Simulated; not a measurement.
# Cs₂AgBiBr₆: the dielectric function

Cs₂AgBiBr₆, cubic, space group Fm3̄m (No. 225); a = 11.232 Å. The run used PBEsol, for independent particles, on a mesh of 4 × 4 × 4 k-points with the bands interpolated in between, with Gaussian lines of 0.17 eV full width.

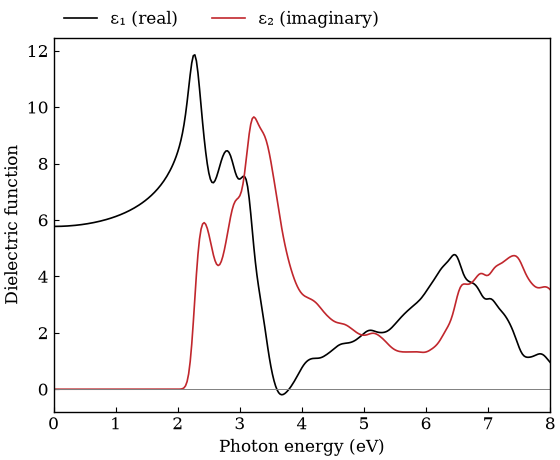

With the ions held still, the dielectric constant at zero frequency is 5.77; its root, 2.40, is the refractive index between the lattice vibrations and the gap. ε₂ is largest at 3.2 eV, where it reaches 9.65, with further clear peaks at 2.4 and 7.4 eV. ε₁ dips below zero between 3.6 and 3.8 eV. The smallest vertical gap is 2.27 eV.

The attraction between electron and hole is left out; it would move strength to lower energies. Local fields are left out too. The smallest gap of all, 1.17 eV, is indirect; the weak absorption that sets in there needs phonons and is missing here. Two errors of the gap work against each other: PBEsol as a rule makes it too small, and leaving out spin–orbit coupling, which is sizeable for Bi, as a rule makes it too large.

Values given without a source come from calculations.

Measured cost: 35 s on 4 threads of Intel Xeon Platinum 8375C at 2.90GHz (Ice Lake), shared host (SCF, optical response and bands, PBEsol, Cs2AgBiBr6, 10 atoms, k-mesh 4×4×4, cutoff 420 eV, dense mesh 4×4×4).
